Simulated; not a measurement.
# Energy cuts through the bands of monolayer HfSeS

A single sheet of HfSeS, cut from the crystal (space group P3m1), with relaxed atoms (a = 3.702 Å in the plane). On the left, the states along lines of the zone; on the right, cuts at fixed wave vector, each scaled to its own maximum. Computed with LDA (a plane-wave cutoff of 420 eV and 12 × 12 × 1 k-points). Zero is the highest filled state on the path.

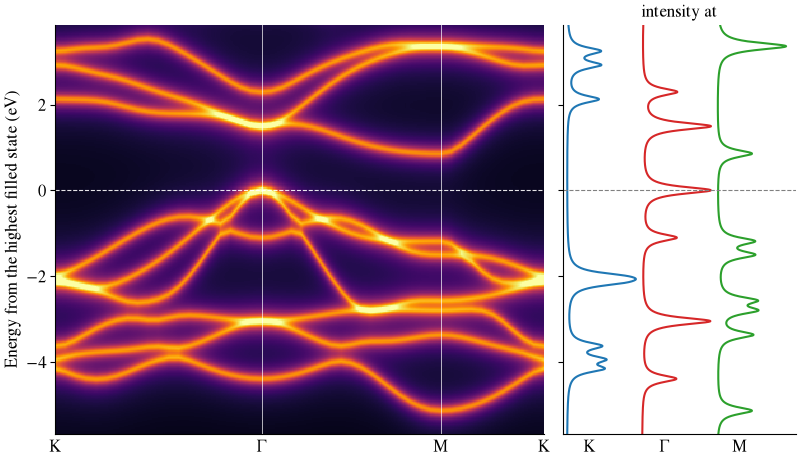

## Read from the plot

1. At which energies does the curve at Γ peak, counting down from zero?
2. Is this a metal or does it have a gap?

## Answers

1. At 0.00, −1.10, −3.05 and −4.40 eV.
2. The highest filled state on the path lies at Γ, the lowest empty one at M: an indirect gap of 0.85 eV, with 1.49 eV for the smallest vertical step, at Γ.

For this picture levels are drawn 200 meV wide (full width at half height), and joined by number between the computed points, so a crossing can look like a narrow gap; bright means much weight. Kohn–Sham levels stand in for the energies that photoemission would measure, and matrix elements, which fade or hide some bands in a real spectrum, are left out. Photoemission itself sees only the part below zero. Whether HfSeS takes this crystal structure at room conditions isn't tested here. Gaps from this functional are too small as a rule. The run has no spin–orbit coupling, which matters for Hf.

Cost of the run (SCF, states at listed k-points, fields at the nuclei and DOS, LDA, HfSeS, 3 atoms, k-mesh 12×12×1, cutoff 420 eV): 8.7 s of wall time on 2 threads of AMD EPYC 9R45 (Zen 5), shared host.
